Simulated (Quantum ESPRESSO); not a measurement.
# X-ray absorption near the N K edge of TaN

TaN (space group P6/mmm, No. 191), a = 5.191 Å and c = 2.908 Å. The nearest neighbours of the N atom in question are four Ta at 2.09 Å. Quantum ESPRESSO's XSpectra gave the spectrum, with PBE and dipole transitions into the empty bands. One of the 18 atoms of the repeated cell carries a core hole, and the excited electron sits in the lowest empty state. The lines are broadened by a Lorentzian of 0.4 eV half width that widens to 1.75 eV at 25 eV.

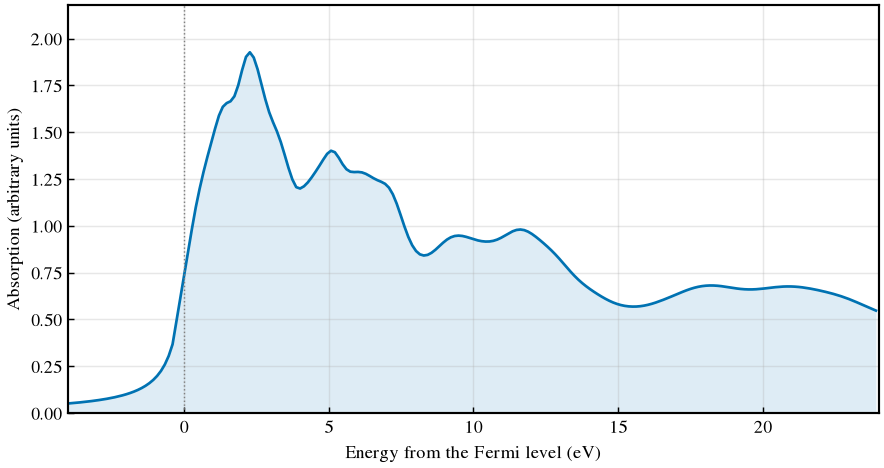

**Which states does this edge probe?** The curve maps the empty p states around the N atom, as the electron comes from a 1s level.

**At what energy does the curve first reach half of its greatest height?** At about 0.3 eV.

**At what energy does the absorption peak in the range shown?** 2.3 eV above the Fermi level.

**Where does the second highest maximum lie, and how high is it beside the highest?** At 5.1 eV, with 73 % of the height.

Only 6.0 Å part a hole from its images, so a larger cell could change the shape somewhat.

Values given without a source come from calculations.

Wall times of the underlying runs (PBE, TaN, cutoff 46 Ry), all on 4 MPI ranks of Intel Xeon Platinum 8175M at 2.50GHz (Skylake/Cascade Lake), shared host:

| program | run | atoms | k-mesh | core hole | wall time |
| --- | --- | --- | --- | --- | --- |
| Quantum ESPRESSO's pw.x | SCF | 6 | 6×6×9 | – | 38 s |
| Quantum ESPRESSO's pw.x | SCF | 18 | 5×5×5 | XCH | 5.9 min |
| Quantum ESPRESSO's xspectra.x | absorption spectrum | 18 | 5×5×5 | XCH | 14 min |

Each time is that of one step. Some steps read the files of earlier runs, which need not all be listed here.

[This study's Quantum ESPRESSO runs used version 7.5.]
